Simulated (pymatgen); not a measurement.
# Diffraction lines of BiClO

BiClO is tetragonal, space group P4/nmm (No. 129). What is shown is a simulation from the crystal structure: Cu Kα radiation (1.5418 Å), from 0° to 65°, kinematic theory, B factors of 1.0 to 2.0 Å². Lines under 1 % of the strongest are left out.

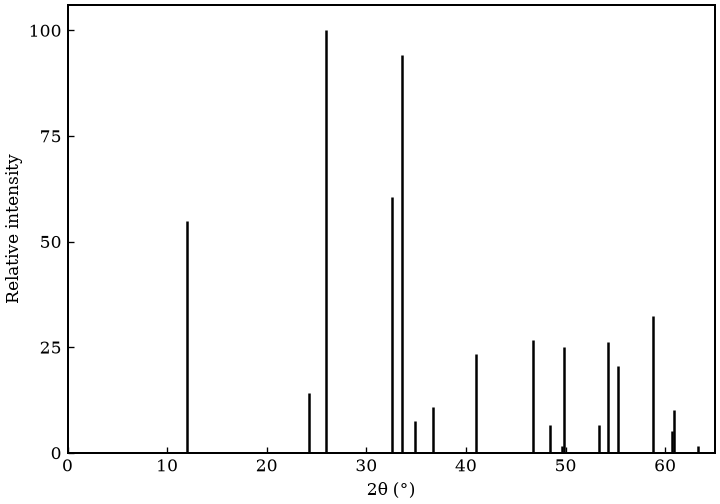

**Which spacing of lattice planes gives the strongest line?** d = λ / (2 sin θ) = 1.5418 / (2 × sin 12.970°) = 3.435 Å; the planes are (101).

**Where would the line at 33.57° stand with Cr Kα radiation (2.291 Å)?** The spacing stays at 2.670 Å, so sin θ = 2.291 / (2 × 2.670) = 0.4290 and 2θ = 50.8°.

**(110) stands at 32.59° and (001) at 12.04°. What are a and c of this tetragonal cell?** (110) gives a = d√(h² + k²) = 2.748 × 1.414 = 3.89 Å; (001) gives c = d = 7.349 Å.

Measured cost: 1.2 s on 1 thread of Arm Neoverse V2, shared host (pymatgen, X-ray powder pattern, BiClO).
